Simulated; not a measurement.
System: Te2Mo (slab), 3 atoms in the cell.

```xyz
3
Lattice="3.5039 0.0000 0.0000 -1.7519 3.0345 0.0000 0.0000 0.0000 33.2702" Properties=species:S:1:pos:R:3 pbc="T T T"
Te    0.0000    2.0230   14.8181
Mo    1.7519    1.0115   16.6351
Te    0.0000    2.0230   18.4521
```

DFT PBE+D3(BJ), spin-orbit coupling, plane waves, PAW, 12×12×1 k mesh, 420 eV cutoff.

Predict the main features of the band structure. The path is Γ–M–K–Γ.

The bands leave a gap. The gap along this path is 1.05 eV and direct: both edges lie at K. The top valence band spans 0.9 eV and the lowest conduction band 1.7 eV. The direct gaps are 3.37 eV at Γ, 1.05 eV at K and 1.69 eV at M.

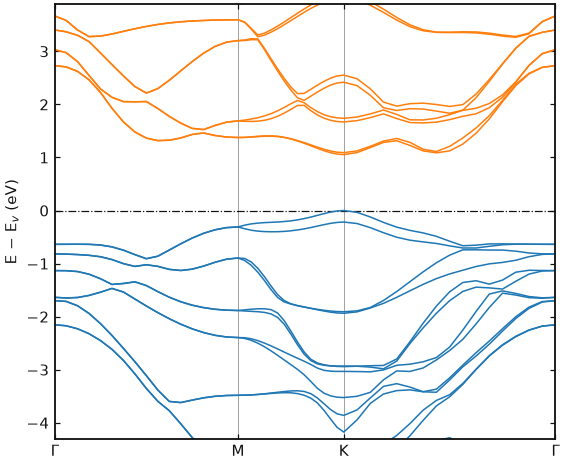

Band structure. Energies are counted from the top of the valence band.

Cost: the PBE+D3(BJ) single point with spin-orbit coupling behind this (3 atoms in its input) took 2.8 min (wall time) on 2 threads of Arm Neoverse V2, with a peak memory of 1.6 GiB. The host was shared, and the program was a development build.
